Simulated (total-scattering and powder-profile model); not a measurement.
# When intensities mislead: texture in Ti₂NiSe₄

Ti₂NiSe₄ (space group C2/m, No. 12), with a = 13.356 Å, b = 3.592 Å, c = 6.171 Å and β = 117.3° (computed by DFT). The lines were simulated for Cu Kα₁ and Kα₂ radiation, once for crystallites that point in all directions alike and once for a sample with a preferred orientation. Lines that stand closer than their width are drawn as one, and each pattern is scaled to its own strongest.

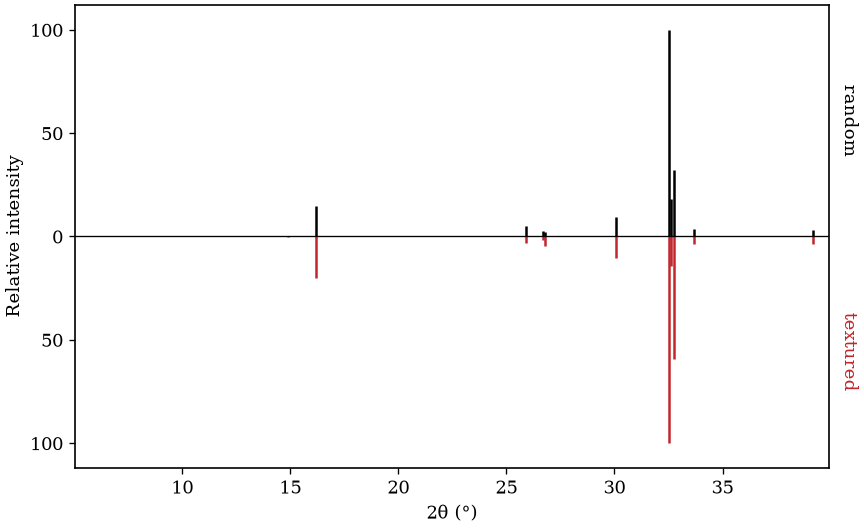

The clearest sign is the peak at 32.7°, (402̄): 32 % of the strongest in the random powder, 59 % in the textured one. The texture follows the March–Dollase function with parameter 1.5, over 1: crystallites lie mostly with (111) planes standing on the sample's surface, as needles do, and reflections of planes near to (111) lose. All lines stay in place. Only the intensities mislead, for instance when they are used to find atomic positions or phase fractions. The structure is taken as given: this run doesn't tell whether it is the form that the compound takes at room conditions.
